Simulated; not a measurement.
Single-point calculation, with input and output: C₆H₅BCl₂

System: C₆H₅BCl₂.
Method: RHF/6-31G.

The geometry comes from this level: PBE-D4/def2-SVP.

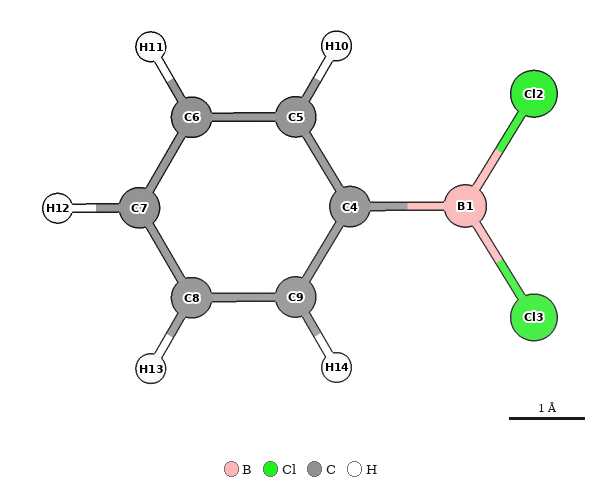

Figure 1. The structure (ball-and-stick view, seen on its broad side; atoms are numbered from 1 in the order of the input).

**Input file**
```yaml
crystal:
  periodic: [false, false, false]
  atoms:
    - {symbol: B, position_ang: [1.224972, 2.050363, -0.012891]}
    - {symbol: Cl, position_ang: [2.065184, 2.632816, 1.430106]}
    - {symbol: Cl, position_ang: [1.331894, 3.052697, -1.465938]}
    - {symbol: C, position_ang: [0.428871, 0.718161, -0.004465]}
    - {symbol: C, position_ang: [0.348631, -0.077937, 1.166280]}
    - {symbol: C, position_ang: [-0.368746, -1.279964, 1.175645]}
    - {symbol: C, position_ang: [-1.023836, -1.713984, 0.010734]}
    - {symbol: C, position_ang: [-0.958831, -0.942117, -1.161668]}
    - {symbol: C, position_ang: [-0.240554, 0.259395, -1.167331]}
    - {symbol: H, position_ang: [0.861829, 0.261807, 2.078873]}
    - {symbol: H, position_ang: [-0.419458, -1.884158, 2.094282]}
    - {symbol: H, position_ang: [-1.588388, -2.659329, 0.016618]}
    - {symbol: H, position_ang: [-1.471853, -1.281619, -2.074391]}
    - {symbol: H, position_ang: [-0.189714, 0.863858, -2.085843]}
basis:
  gaussian: {orbitals: 6-31G}
hamiltonian: {xc: hf}
scf: {omitted_lower_state_checks: [starts]}
output: {orbitals: {seedname: orbitals}}
```

Run as:
```bash
dft run in.yaml --threads 2 --pin off --events-out ev --progress --plain --max-ram 32768MiB --backend cpu
```

**What the program printed**
```
Functional definition: HF
  name "HF"
  cite "Fock, Z. Phys. 61, 126 (1930) doi:10.1007/BF01340294"
  parent pbe
  exchange = exact_x
  correlation = 0
these checks for a lower state are left out or cut short: starts
1328 factors; integrals over basis functions are off by at most 2.1e-4 eV
mean field evaluation 1: about -31935.6278 eV, gradient 3.0e1 eV
mean field evaluation 2: about -31935.6382 eV, gradient 3.0e1 eV
mean field evaluation 4: about -31938.8805 eV, gradient 3.7e0 eV
mean field evaluation 8: about -31938.9303 eV, gradient 1.3e-4 eV
mean field -31938.92961424 eV, -1173.7340143391 hartree, gradient 1.4e-5 eV, S^2 0.000000; 0 other end points of the search recorded, 0 dependent functions left out
reference -31938.92961424 eV, -1173.7340143391 hartree; 40, 40 occupied and 59, 59 virtual orbitals, 1328 factors
Total energy: -31938.92961424 eV, -1173.7340143391 hartree
Checks for a lower state left out: starts
```

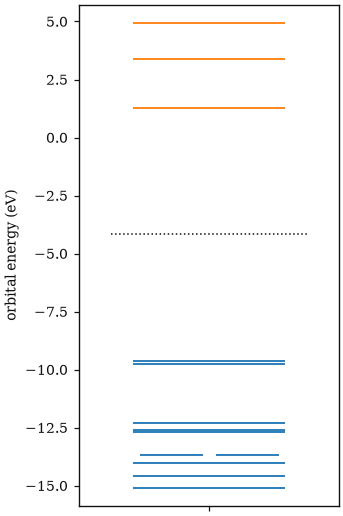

Figure 2. Orbital energies near the frontier; the dotted line parts filled from empty levels, and levels within 0.02 eV of each other stand side by side. Highest filled −9.61 eV, lowest empty 1.27 eV, 10.88 eV apart.

**Key numbers**

```json
{"quantity": "outcome", "value": "converged"}
{"quantity": "total energy", "value": "−31938.9296 eV"}
{"quantity": "SCF solution under orbital rotations", "value": "stable"}
{"quantity": "HOMO", "value": "−9.61 eV"}
{"quantity": "LUMO", "value": "1.27 eV"}
{"quantity": "hardware", "value": "2 CPU threads, shared host"}
{"quantity": "wall time", "value": "1.7 s (CPU time 2.8 s)"}
{"quantity": "peak memory", "value": "0.27 GiB"}
```

Hardware used: 2 threads of AMD EPYC 7R13. The machine was shared, and the program was a development build.
